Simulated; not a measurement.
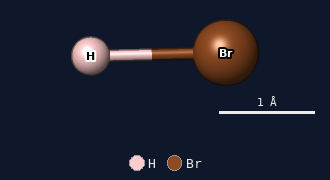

Fig. 1: The structure as given in the input (ball-and-stick view, seen at an oblique angle).

**HBr: geometry relaxation**

HBr, computed with RKS PBE0-D4/def2-TZVP.

Figures and captions count atoms from 1; the log counts them from 0 in places.

## The program's output
```
Functional definition: PBE0
  name "PBE0"
  cite "Adamo & Barone, J. Chem. Phys. 110, 6158 (1999) doi:10.1063/1.478522"
  cite "Perdew, Burke & Ernzerhof, Phys. Rev. Lett. 77, 3865 (1996) doi:10.1103/PhysRevLett.77.3865"
  parent pbe
  parameter a = 0.25
  parameter kappa = 0.804
  parameter beta = 0.06672455060314922
  exchange = (1 - a)*pbe_x(kappa = kappa, mu = beta*pi^2/3) + a*exact_x
  correlation = pbe_c(beta = beta)
457 factors; their error is unknown
mean field evaluation 1: about -70054.0301 eV, gradient 6.5e0 eV
mean field evaluation 2: about -70054.0951 eV, gradient 3.6e0 eV
mean field evaluation 4: about -70054.1314 eV, gradient 7.0e-2 eV
mean field evaluation 8: about -70054.5727 eV, gradient 7.3e-3 eV
mean field -70054.57267157 eV, -2574.4580609852 hartree, gradient 2.1e-5 eV, S^2 0.000000; 0 other end points of the search recorded, 0 dependent functions left out
the calculation of the forces begins
reference -70054.57268885 eV, -2574.4580616203 hartree; 18, 18 occupied and 36, 36 virtual orbitals, 457 factors
relax step   1: F+E_penalty+E_count = -70054.57819185 eV  Δ(F+E_penalty+E_count) = +0.000e0 eV  max|allowed force component| = 6.827e-2 eV/Å  Δτ_max = 0.0000 Å  (23 SCF iters, accepted)
these checks for a lower state are left out or cut short: starts, cluster_reference, orbital_swaps, neighbouring_geometries, increment
457 factors; their error is unknown
mean field evaluation 16: about -70054.1322 eV, gradient 1.3e-4 eV
mean field -70054.57277846 eV, -2574.4580649136 hartree, gradient 9.2e-6 eV, S^2 0.000000; 0 other end points of the search recorded, 0 dependent functions left out
the calculation of the forces begins
reference -70054.57279574 eV, -2574.4580655486 hartree; 18, 18 occupied and 36, 36 virtual orbitals, 457 factors
relax step   2: F+E_penalty+E_count = -70054.57829796 eV  Δ(F+E_penalty+E_count) = -1.061e-4 eV  max|allowed force component| = 1.229e-2 eV/Å  Δτ_max = 0.0012 Å  (29 SCF iters, accepted)
these checks for a lower state are left out or cut short: starts, cluster_reference, orbital_swaps, neighbouring_geometries, increment
457 factors; their error is unknown
mean field -70054.57278216 eV, -2574.4580650494 hartree, gradient 9.1e-6 eV, S^2 0.000000; 0 other end points of the search recorded, 0 dependent functions left out
the calculation of the forces begins
reference -70054.57279944 eV, -2574.4580656843 hartree; 18, 18 occupied and 36, 36 virtual orbitals, 457 factors
relax step   3: F+E_penalty+E_count = -70054.57830148 eV  Δ(F+E_penalty+E_count) = -3.522e-6 eV  max|allowed force component| = 3.112e-5 eV/Å  Δτ_max = 0.0003 Å  (29 SCF iters, accepted)
457 factors; their error is unknown
mean field evaluation 32: about -70054.1322 eV, gradient 1.2e-4 eV
```

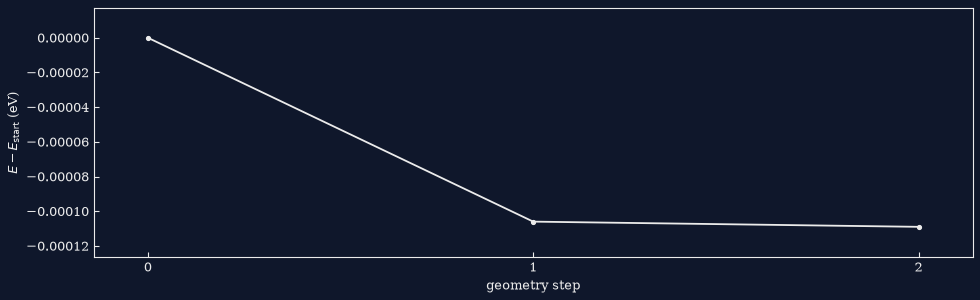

Fig. 2: Progress of the relaxation, step by step (the first geometry is step 0 here and step 1 in the log). Over 2 geometry steps the energy falls by next to nothing (0.0 eV). Largest force component: 0.068 eV/Å at the start, under 0.0001 eV/Å at the end. No atom moves by more than 0.005 Å after the best rigid fit.

```
mean field -70054.57278216 eV, -2574.4580650494 hartree, gradient 9.1e-6 eV, S^2 0.000000; 1 other end points of the search recorded, 0 dependent functions left out
the calculation of the forces begins
reference -70054.57279944 eV, -2574.4580656843 hartree; 18, 18 occupied and 36, 36 virtual orbitals, 457 factors
Total energy: -70054.57831875 eV, -2574.4582685156 hartree
Atom 0 at    -1.372431     2.258980    -1.161281 Å, force    -0.000011     0.000031     0.000009 eV/Å
Atom 1 at    -0.900940     0.969294    -1.525091 Å, force     0.000011    -0.000031    -0.000009 eV/Å
Dipole moment:    -0.065830     0.180068     0.050796 e Å
```

## Trajectory as extended XYZ (Å, eV, eV/Å), 3 frames, from step=1 to step=3
```
2
Properties=species:S:1:pos:R:3:forces:R:3 step=1 energy=-70054.57819
H    -1.3729    2.2603   -1.1609    0.0250  -0.0683  -0.0193
Br   -0.9005    0.9680   -1.5255   -0.0250   0.0683   0.0193
2
Properties=species:S:1:pos:R:3:forces:R:3 step=2 energy=-70054.57830
H    -1.3725    2.2592   -1.1612    0.0045  -0.0123  -0.0035
Br   -0.9009    0.9691   -1.5252   -0.0045   0.0123   0.0035
2
Properties=species:S:1:pos:R:3:forces:R:3 step=3 energy=-70054.57830
H    -1.3724    2.2590   -1.1613    0.0000   0.0000   0.0000
Br   -0.9009    0.9693   -1.5251    0.0000   0.0000   0.0000
```

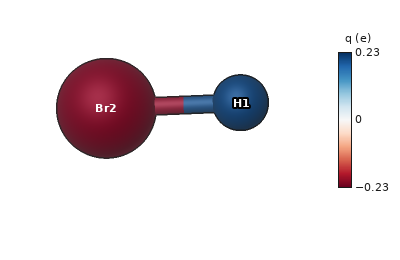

Fig. 3: Mulliken charges, as the colour of each atom (ball-and-stick view, seen at a tilt; atoms are numbered from 1 in the order of the input). By element: H +0.22 and Br −0.22 e.

This output came from the following input.

## Input file
```yaml
crystal:
  periodic: [false, false, false]
  atoms:
    - {symbol: H, position_ang: [-1.372914, 2.260301, -1.160908]}
    - {symbol: Br, position_ang: [-0.900457, 0.967973, -1.525464]}
basis:
  gaussian: {orbitals: def2-TZVP}
hamiltonian: {xc: pbe0, dispersion: d4}
relax: {f_tol: 0.005, max_steps: 200}
```

Run as:
```bash
dft run in.yaml --threads 4 --pin off --events-out ev --progress --plain --max-ram 9574MiB
```

## Key numbers

```json
{"quantity": "outcome", "value": "converged"}
{"quantity": "total energy", "value": "−70054.5783 eV"}
{"quantity": "mean-field energy", "value": "−70054.5728 eV"}
{"quantity": "dispersion energy", "value": "−0.0055 eV"}
{"quantity": "SCF solution under orbital rotations", "value": "stable"}
{"quantity": "largest force (length of the vector) at the end", "value": "under 0.001 eV/Å"}
{"quantity": "dipole moment", "value": "0.95 D"}
{"quantity": "hardware", "value": "4 threads of Intel Xeon @ 2.50GHz, 180 GiB of memory available, shared host"}
{"quantity": "wall time", "value": "1.8 s (CPU time 4.7 s)"}
{"quantity": "peak memory", "value": "0.46 GiB"}
```
